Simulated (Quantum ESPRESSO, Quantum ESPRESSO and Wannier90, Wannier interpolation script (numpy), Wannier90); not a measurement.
# Rh: Hall response at cheaper and tighter settings

Cheaper and tighter settings are run for Rh. Which results move, and what do they cost?

Method: PBE, plane waves, spinors with spin–orbit coupling; Wannier interpolation, in Quantum ESPRESSO and Wannier90.

The database entry behind the starting cell differs from later determinations by our own check (an axis about 0.2 % short against later determinations), so it need not match the best structure at ambient conditions.

### Step 1. Starting point

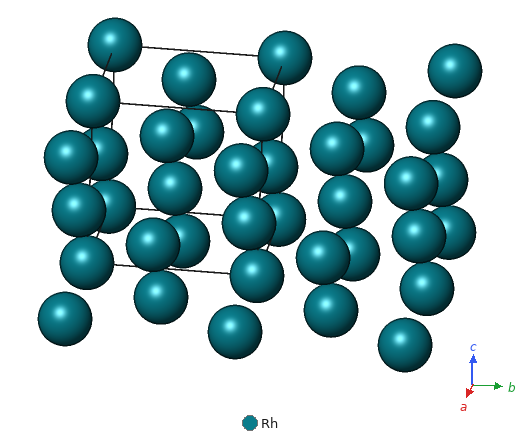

The starting structure, seen slightly off an axis (rhodium blue). 2×2×1 cells are drawn. This picture shows the conventional cell, with its axes. Some periodic images of atoms are drawn too.

The cell is taken from the Crystallography Open Database. 

### Step 2. The state with spin–orbit coupling, Quantum ESPRESSO

A spin Hall current needs spin–orbit coupling here, so the states are spinors from the start. The run fixes the density and the energy scale for the windows of the Wannier step.

scf.in reads:

```
&control
  calculation = 'scf', prefix = 'w', outdir = './tmp', pseudo_dir = './pseudo'
/
&system
  ibrav = 0, nat = 1, ntyp = 1
  ecutwfc = 66
  occupations = 'smearing', smearing = 'fd', degauss = 0.003675
  nbnd = 29
  noncolin = .true., lspinorb = .true.
/
&electrons
  conv_thr = 1e-09, mixing_beta = 0.4, mixing_mode = 'plain', electron_maxstep = 100
/
CELL_PARAMETERS angstrom
 0.00000000 1.89785000 1.89785000
 1.89785000 0.00000000 1.89785000
 1.89785000 1.89785000 0.00000000
ATOMIC_SPECIES
 Rh 1.0 Rh.upf
ATOMIC_POSITIONS crystal
 Rh 0.00000000 0.00000000 0.00000000
K_POINTS automatic
 8 8 8 0 0 0
```

Started as:

```
$ OMP_NUM_THREADS=1 mpirun -n 4 pw.x -nk 4 -in scf.in > scf.out
```

The program printed:

```text
[excerpt: banner, timings and solver notes left out]
Program PWSCF v.7.5 starts
     bravais-lattice index     =            0
     lattice parameter (alat)  =       5.0720  a.u.
     unit-cell volume          =      92.2597 (a.u.)^3
     number of atoms/cell      =            1
     number of atomic types    =            1
     number of electrons       =        17.00
     number of Kohn-Sham states=           29
[...]
Called by electrons:
     Called by c_bands:
     Called by *egterg:
     Called by h_psi:
                                        0.00s GPU  (     265 calls)
     General routines
     Parallel routines
=------------------------------------------------------------------------------=
   JOB DONE.
=------------------------------------------------------------------------------=
=------------------------------------------------------------------------------=
   JOB DONE.
=------------------------------------------------------------------------------=
[key lines of the parts left out:]
!    total energy              =    -234.55021876 Ry
the Fermi energy is    22.8891 ev
convergence has been achieved in   8 iterations
```

Wall time 7.3 s (4 MPI ranks of Arm Neoverse V1, shared host).

Numbers from this step:

```
Fermi energy : 22.89 eV
```

The run, held to time reversal, converged; its Fermi energy lies at 22.89 eV on this program's zero.

### Step 3. Non-self-consistent run

This interface needs every point of a uniform mesh, without symmetry, and many empty states for the outer window.

nscf.in reads:

```
&control
  calculation = 'nscf', prefix = 'w', outdir = './tmp', pseudo_dir = './pseudo', verbosity = 'low'
/
&system
  ibrav = 0, nat = 1, ntyp = 1
  ecutwfc = 66
  occupations = 'smearing', smearing = 'fd', degauss = 0.003675
  nbnd = 46
  noncolin = .true., lspinorb = .true.
  nosym = .true., noinv = .true.
/
&electrons
  conv_thr = 1e-09, mixing_beta = 0.4, mixing_mode = 'plain', electron_maxstep = 100, diago_full_acc = .true.
/
CELL_PARAMETERS angstrom
 0.00000000 1.89785000 1.89785000
 1.89785000 0.00000000 1.89785000
 1.89785000 1.89785000 0.00000000
ATOMIC_SPECIES
 Rh 1.0 Rh.upf
ATOMIC_POSITIONS crystal
 Rh 0.00000000 0.00000000 0.00000000
K_POINTS crystal
125
 0.0000000000 0.0000000000 0.0000000000 0.00800000
 0.0000000000 0.0000000000 0.2000000000 0.00800000
 0.0000000000 0.0000000000 0.4000000000 0.00800000
 ... (the rest of the uniform mesh)
```

Started as:

```
$ OMP_NUM_THREADS=1 mpirun -n 4 pw.x -nk 4 -in nscf.in > nscf.out
```

The program printed:

```text
[excerpt: banner, timings and solver notes left out]
[banner, memory and clock lines left out]
     bravais-lattice index     =            0
     lattice parameter (alat)  =       5.0720  a.u.
     unit-cell volume          =      92.2597 (a.u.)^3
     number of atoms/cell      =            1
     number of atomic types    =            1
     number of electrons       =        17.00
     number of Kohn-Sham states=           46
     kinetic-energy cutoff     =      66.0000  Ry
     charge density cutoff     =     264.0000  Ry
[...]
Dense  grid:     6735 G-vectors     FFT dimensions: (  27,  27,  27)
     The potential is recalculated from file :
     ./tmp/w.save/charge-density
     Starting wfcs are   20 randomized atomic wfcs +   26 random wfcs
     Band Structure Calculation
     End of band structure calculation
     Number of k-points >= 100: set verbosity='high' to print the bands.
     the Fermi energy is    23.1209 ev
     (compare with:    22.8891 eV, computed in scf)
     XML data file, pseudopotentials, collected wavefunctions
                                        0.00s GPU  (    1001 calls)
                                        0.00s GPU  (    1001 calls)
```

It took 35 s on 4 MPI ranks.

### Step 4. Overlaps, projections and spin matrices

Overlaps between neighbouring points give spreads and the position operator; the spin matrices serve the spin current.

pw2wan.in reads:

```
&inputpp
  outdir = './tmp', prefix = 'w', seedname = 'w'
  write_mmn = .true., write_amn = .true., write_spn = .true., spn_formatted = .true.
/
```

Started as:

```
$ OMP_NUM_THREADS=1 mpirun -n 4 pw2wannier90.x -in pw2wan.in > pw2wannier90.out
```

The program printed:

```text
[excerpt: banner, timings and solver notes left out]
[banner, memory and clock lines left out]
     Reading nscf_save data
     ./tmp/w.save/
     IMPORTANT: XC functional enforced from input :
     Exchange-correlation= PBE
                           (   1   4   3   4   0   0   0)
     Any further DFT definition will be discarded
     Please, verify this is what you really want
     Reading collected, re-writing distributed wavefunctions
      Spin CASE ( non-collinear )
  Wannier mode is: standalone
  -----------------
  *** Reading nnkp
  -----------------
[...]
0.000000    0.000000    0.000000  1  1  1    1.000000
[... cut ...]
  *** Compute  A projections
  Number of local k points =      125
  AMN calculated
  ---------------
  *** Compute  M
  ---------------
  Number of local k points =      125
  MMN calculated
  ------------------
  *** Compute  Spin
  ------------------
  Number of local k points =      125
  SPIN calculated
  *** Orbital terms are not computed
  *** SHC terms are not computed
  ----------------
  *** Write bands
  ----------------
  *** Plot info is not printed
  *** Parity info is not printed
  ------------
  *** Stop pp
  ------------
     Internal routines:
     Internal routines:
```

Run time: 11 s. Hardware: 4 MPI ranks.

### Step 5. Wannier90

Wannier90 first disentangles the subspace, then fixes the gauge.

w.win reads:

```
num_wann = 18
num_bands = 38
exclude_bands = 1-8
dis_win_max = 65.18
dis_froz_max = 24.89
dis_num_iter = 200
dis_conv_tol = 1e-7
dis_mix_ratio = 0.8
num_iter = 200
conv_tol = 1e-6
conv_window = 4
num_print_cycles = 50
guiding_centres = true
spinors = true
spn_formatted = true
write_u_matrices = true
begin projections
f=0.000000,0.000000,0.000000:s;p;d
end projections
begin unit_cell_cart
ang
 0.00000000 1.89785000 1.89785000
 1.89785000 0.00000000 1.89785000
 1.89785000 1.89785000 0.00000000
end unit_cell_cart
begin atoms_frac
Rh 0.00000000 0.00000000 0.00000000
end atoms_frac
mp_grid = 5 5 5
begin kpoints
 0.0000000000 0.0000000000 0.0000000000
 0.0000000000 0.0000000000 0.2000000000
 0.0000000000 0.0000000000 0.4000000000
 ... (the rest of the uniform mesh)
end kpoints
```

Started as:

```
$ OMP_NUM_THREADS=1 mpirun -n 4 wannier90.x w > wannier90.out
```

The program printed:

```text
[excerpt: banners, tables of k-points and intermediate centres left out]
                                    SYSTEM
                                    ------
                              Lattice Vectors (Ang)
                    a_1     0.000000   1.897850   1.897850
                    a_2     1.897850   0.000000   1.897850
                    a_3     1.897850   1.897850   0.000000
                   Unit Cell Volume:      13.67148  (Ang^3)
                        Reciprocal-Space Vectors (Ang^-1)
                    b_1    -1.655343   1.655343   1.655343
[...]
 All done: wannier90 exiting
```

Numbers from this step:

```yaml
gauge_invariant_spread: 13.49 Å²
diagonal_spread: 5.16e-4 Å²
off_diagonal_spread: 8.455 Å²
total_spread: 21.94 Å²
```

Interpolated by postw90 (geninterp) along a path through the zone, the model misses the run's bands near the Fermi energy by 26 meV r.m.s. (208 meV at most).

### Step 6. Berry-phase sums

Now the model is summed over the zone. Several meshes show the convergence; the finer ones use the symmetry of the state to skip equivalent points.

A script takes Wannier90's subspace and gauge as they are, with no iterations of its own, and reads the exact spin matrices. Pairs of states closer than 0.02 eV are damped in the spin and orbital sums (the key broadening serves the optics alone). Meshes are rounded to multiples of the Wannier mesh, and the results are averaged over the point group, which imposes its zeros and equalities. The key l_leaves_out drops the listed p shells from the orbital operator. 

berry.in reads:

```
seed = w
model = wannier90
reduce_mesh = true
fermi_energy = 22.88914
temperature = 300
threads = 4
electrons = 9
meshes = 45 45 45  95 95 95  145 145 145
outer_window = 14.65 65.18
frozen_window = 14.65 24.89
l_leaves_out = 2  # p shells of the metals
broadening = 0.2
```

Started as:

```
$ python berry.py berry.in
```

The program printed:

```text
Wannier interpolation of Berry-phase quantities

 bands 38, functions 18, k-points 125 (5 5 5), neighbours 8
 states in the outer window: 32 to 34; frozen: 10 to 12
 subspace: Omega_I = 13.4856 A^2 [...]; least singular value of the projections 1.26e-01; [...]; share on the trial orbitals 0.9938
 total spread 21.9414 A^2
   n      centre (A)                     spread (A^2)
   1    0.0000    0.0000    0.0000     1.6271
   2    0.0000    0.0000    0.0000     1.6271
   3    0.0000    0.0000    0.0000     1.9538
   4    0.0000    0.0000    0.0000     1.9538
   5    0.0000    0.0000    0.0000     1.9539
   6    0.0000    0.0000    0.0000     1.9539
[...]
sums are averaged over 96 operations of the point group (48 with time reversal)
 Fermi level of the model for 9 electrons at 300 K: 22.8774 eV (-12 meV from the typed one)
 model ready after 3 s

 anomalous Hall conductivity at the Fermi level (S/cm)
   mesh            T = 0: yz          zx          xy    |  T: yz          zx          xy       seconds   points summed
   45   45   45          0.0         0.0         0.0  |         0.0         0.0         0.0      12.7     91125
   95   95   95          0.0         0.0         0.0  |         0.0         0.0         0.0       4.0     27500
  145  145  145          0.0         0.0         0.0  |         0.0         0.0         0.0      12.1     85000
 mesh 45 45 45: spin Hall z:xy x:yz y:zx     893.4     893.4     893.4; orbital    3941.0    3941.0    3941.0; Nernst   0.000   0.000   0.000
 mesh 95 95 95: spin Hall z:xy x:yz y:zx     882.7     882.7     882.7; orbital    3935.0    3935.0    3935.0; Nernst   0.000   0.000   0.000
 mesh 145 145 145: spin Hall z:xy x:yz y:zx     886.3     886.3     886.3; orbital    3936.8    3936.8    3936.8; Nernst   0.000   0.000   0.000
 largest part removed by the averaging on the shifted mesh 45 45 45 (noise of model and mesh): ahc 0, shc 14, ohc 25

 at the Fermi level, T = 300 K: states below 9.000, density of states 1.274 /eV a cell
[...]
plasma energies xx yy zz (eV):    9.779    9.779    9.779
[...]
spin Hall conductivity ((hbar/e) S/cm); rows current, columns field
   x         0.0        0.0        0.0
             0.0        0.0      886.3
             0.0     -886.3        0.0
   y         0.0        0.0     -886.3
             0.0        0.0        0.0
           886.3        0.0        0.0
   z         0.0      886.3        0.0
          -886.3        0.0        0.0
             0.0        0.0        0.0
 orbital (atom-centred) Hall conductivity ((hbar/e) S/cm); rows current, columns field
   x         0.0        0.0        0.0
             0.0        0.0     3936.8
             0.0    -3936.8        0.0
   y         0.0        0.0    -3936.8
             0.0        0.0        0.0
          3936.8        0.0        0.0
   z         0.0     3936.8        0.0
         -3936.8        0.0        0.0
             0.0        0.0        0.0
[...]
done after 32 s
```

Run time: 32 s. Hardware: 4 threads; peak memory 0.19 GiB.

The model follows the run's bands within 1.5 eV of the Fermi energy to 26 meV r.m.s. and 208 meV at worst, inside the 50 and 400 meV that were set as limits.

On the meshes from coarse to fine the spin Hall component z:xy at 300 K reads 893, 883 and 886 (hbar/e) S/cm. The last step changes it by under 1 %, so at the Fermi energy the sum has settled for this model.

T = 300 K, mesh [145, 145, 145]. Spin Hall conductivity, z:xy = x:yz = y:zx against shift of the Fermi energy, zero at the neutral filling:

```
shift of the Fermi energy (eV)  spin Hall conductivity, z:xy = x:yz = y:zx ((hbar/e) S/cm)
                          -1.4                                                        -165
                          -1.2                                                        -182
                          -1.0                                                        -269
                          -0.8                                                         -21
                          -0.6                                                         135
                          -0.4                                                         312
                          -0.2                                                         515
                           0.0                                                         886
                           0.2                                                        1460
                           0.4                                                        1622
                           0.6                                                        1324
                           0.8                                                         843
                           1.0                                                         489
                           1.2                                                         311
                           1.4                                                         250
```

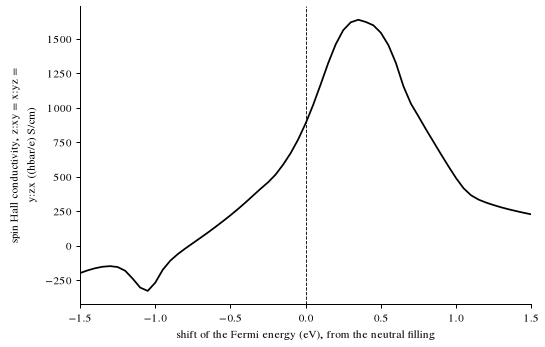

Spin Hall conductivity, z:xy = x:yz = y:zx, plotted against shift of the Fermi energy.

### Step 7. The state with spin–orbit coupling, Quantum ESPRESSO

The chain is run anew with the cutoff, the self-consistent mesh, the Wannier mesh and the top of the frozen window raised together, so their effects aren't told apart.

scf.in: that of step 2 with these lines changed.

```diff
@@ -5,3 +5,3 @@
   ibrav = 0, nat = 1, ntyp = 1
-  ecutwfc = 66
+  ecutwfc = 75
   occupations = 'smearing', smearing = 'fd', degauss = 0.003675
@@ -22,2 +22,2 @@
 K_POINTS automatic
- 8 8 8 0 0 0
+ 9 9 9 0 0 0
```

Started as:

```
$ OMP_NUM_THREADS=1 mpirun -n 4 pw.x -nk 4 -in scf.in > scf.out
```

The program printed:

```text
[excerpt: banner, timings and solver notes left out]
[banner, memory and clock lines left out]
     bravais-lattice index     =            0
     lattice parameter (alat)  =       5.0720  a.u.
     unit-cell volume          =      92.2597 (a.u.)^3
     number of atoms/cell      =            1
     number of atomic types    =            1
     number of electrons       =        17.00
     number of Kohn-Sham states=           29
[...]
The total energy is F=E-TS. E is the sum of the following terms:
     one-electron contribution =     -49.56277098 Ry
     hartree contribution      =      37.59354971 Ry
     xc contribution           =     -37.86315727 Ry
     ewald contribution        =    -184.72827348 Ry
     convergence has been achieved in   8 iterations
     XML data file, charge density, pseudopotentials, collected wavefunctions
                                        0.00s GPU  (     307 calls)
                                        0.00s GPU  (     307 calls)
[key lines of the parts left out:]
!    total energy              =    -234.56124227 Ry
the Fermi energy is    22.7923 ev
```

Elapsed: 8.3 s, on 4 MPI ranks; 33 s of CPU time.

This step gave:

```yaml
fermi_energy: 22.79 eV
```

The run, held to time reversal, converged; its Fermi energy lies at 22.79 eV on this program's zero.

Against the run before, the free energy moves by -150 meV an atom.

### Step 8. Wannier90

Wannier90 is run for this member, with up to 200 localisation steps.

w.win: that of step 5 with these lines changed.

```diff
@@ -3,4 +3,4 @@
 exclude_bands = 1-8
-dis_win_max = 65.18
-dis_froz_max = 24.89
+dis_win_max = 65.16
+dis_froz_max = 25.79
 dis_num_iter = 200
@@ -28,7 +28,7 @@
 end atoms_frac
-mp_grid = 5 5 5
+mp_grid = 6 6 6
 begin kpoints
  0.0000000000 0.0000000000 0.0000000000
- 0.0000000000 0.0000000000 0.2000000000
- 0.0000000000 0.0000000000 0.4000000000
+ 0.0000000000 0.0000000000 0.1666666667
+ 0.0000000000 0.0000000000 0.3333333333
  ... (the rest of the uniform mesh)
```

Started as:

```
$ OMP_NUM_THREADS=1 mpirun -n 4 wannier90.x w > wannier90.out
```

The program printed:

```text
[excerpt: banners, tables of k-points and intermediate centres left out]
                                    SYSTEM
                                    ------
                              Lattice Vectors (Ang)
                    a_1     0.000000   1.897850   1.897850
                    a_2     1.897850   0.000000   1.897850
                    a_3     1.897850   1.897850   0.000000
                   Unit Cell Volume:      13.67148  (Ang^3)
                        Reciprocal-Space Vectors (Ang^-1)
                    b_1    -1.655343   1.655343   1.655343
[...]
 All done: wannier90 exiting
```

Numbers from this step:

```
gauge-invariant spread : 14.16 Å²
diagonal spread        : 8.31e-4 Å²
off-diagonal spread    : 8.919 Å²
total spread           : 23.08 Å²
```

Interpolated by postw90 (geninterp) along a path through the zone, the model misses the run's bands near the Fermi energy by 16 meV r.m.s. (105 meV at most).

[end of part 1 of 2]

[Logs and program files are shortened in this print: banners, set-up blocks, solver, clock and traceback lines can be left out without a mark of their own.]

[Logs are printed without paths, hosts, clocks, repeated set-up lines and the standing remarks that a program may print on its own settings, such as how far it seeks lower states.]

[Hosts, paths, dates, database ids (printed as entryN), source tags and the programs' standing remarks are cut or masked in the printed files.]

[Where a cell is said to come from a database of computed structures, the database is the Materials Project.]

[Lattice constants of own cells that a recipe calls measured were typed without a cited source.]
